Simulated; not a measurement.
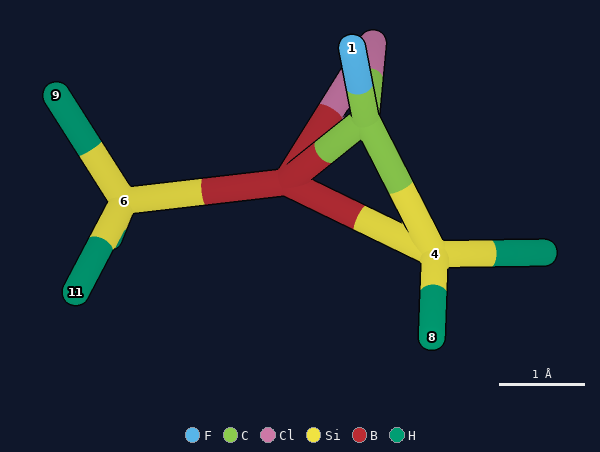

*The input geometry (stick view, seen at a tilt; atoms are numbered from 1 in the order of the input).*

## CH$_{5}$BClFSi$_{2}$: single-point calculation

- system: CH$_{5}$BClFSi$_{2}$
- method: RKS CAM-B3LYP-D4/def2-TZVPP

The geometry comes from this level: PBE0-D4/def2-TZVP.

The program's output:
```
Functional definition: CAM-B3LYP
  name "CAM-B3LYP"
  cite "Yanai, Tew & Handy, Chem. Phys. Lett. 393, 51 (2004) doi:10.1016/j.cplett.2004.06.011"
  cite "Iikura, Tsuneda, Yanai & Hirao, J. Chem. Phys. 115, 3540 (2001) doi:10.1063/1.1383587"
  cite "Becke, Phys. Rev. A 38, 3098 (1988) doi:10.1103/PhysRevA.38.3098"
  cite "Lee, Yang & Parr, Phys. Rev. B 37, 785 (1988) doi:10.1103/PhysRevB.37.785"
  cite "Vosko, Wilk & Nusair, Can. J. Phys. 58, 1200 (1980) doi:10.1139/p80-159"
  parameter alpha = 0.19
  parameter beta = 0.46
  parameter omega = 0.33/bohr
  parameter ac = 0.81
  # Exact exchange under (alpha + beta erf(omega r))/r, Becke's under what is left of 1/r.
  exchange = (1 - alpha - beta)*b88_x + beta*b88_x_sr(omega) + alpha*exact_x + beta*exact_x_lr(omega)
  correlation = (1 - ac)*vwn5_c + ac*lyp_c
1695 factors; their error is unknown
393 factors; integrals over basis functions are off by at most 1.5e-5 eV
mean field evaluation 1: about -32785.6463 eV, gradient 3.3e1 eV
mean field evaluation 2: about -32785.4080 eV, gradient 3.6e1 eV
mean field evaluation 4: about -32788.2700 eV, gradient 1.6e0 eV
mean field evaluation 8: about -32788.3186 eV, gradient 5.0e-2 eV
mean field evaluation 16: about -32788.3186 eV, gradient 4.1e-5 eV
mean field -32788.31857668 eV, -1204.9484829725 hartree, gradient 4.1e-5 eV, S^2 0.000000; 0 other end points of the search recorded, 0 dependent functions left out
reference -32788.31872873 eV, -1204.9484885602 hartree; 35, 35 occupied and 254, 254 virtual orbitals, 1695 factors
Total energy: -32788.60666797 eV, -1204.9590701322 hartree
```

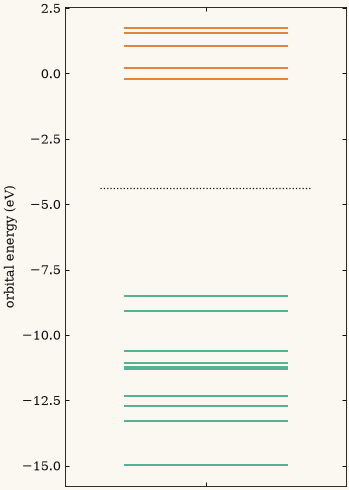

*Orbital energies near the frontier; the dotted line parts filled from empty levels, and levels within 0.02 eV of each other stand side by side.*

Highest filled −8.52 eV, lowest empty −0.22 eV, 8.30 eV apart.

The run was set up as follows.

Input:
```yaml
crystal:
  periodic: [false, false, false]
  atoms:
    - {symbol: F, position_ang: [0.704851, -1.246330, 2.144103]}
    - {symbol: C, position_ang: [0.554555, -1.089902, 0.839764]}
    - {symbol: Cl, position_ang: [2.123581, -0.438583, -0.019908]}
    - {symbol: Si, position_ang: [-0.286338, -1.804803, -0.660362]}
    - {symbol: B, position_ang: [0.140036, 0.069181, -0.099901]}
    - {symbol: Si, position_ang: [-0.376894, 1.986177, -0.075074]}
    - {symbol: H, position_ang: [0.459591, -2.696302, -1.579610]}
    - {symbol: H, position_ang: [-1.641389, -2.294365, -0.307735]}
    - {symbol: H, position_ang: [0.318572, 2.754108, 0.994215]}
    - {symbol: H, position_ang: [-0.086490, 2.637796, -1.380680]}
    - {symbol: H, position_ang: [-1.844773, 2.065922, 0.165788]}
basis:
  gaussian: {orbitals: def2-TZVPP}
hamiltonian: {xc: {name: CAM-B3LYP}, dispersion: d4}
output: {orbitals: {seedname: orbitals}}
```

Results in brief:

| quantity | value |
| --- | --- |
| outcome | converged |
| total energy | −32788.6067 eV |
| mean-field energy | −32788.3187 eV |
| dispersion energy | −0.2879 eV |
| SCF solution under orbital rotations | stable |
| HOMO | −8.52 eV |
| LUMO | −0.22 eV |
| hardware | 4 threads of Oxide Virtual Turin-like, 27 GiB of memory available, shared host |
| wall time | 6.5 s (CPU time 22 s) |
| peak memory | 1.1 GiB |
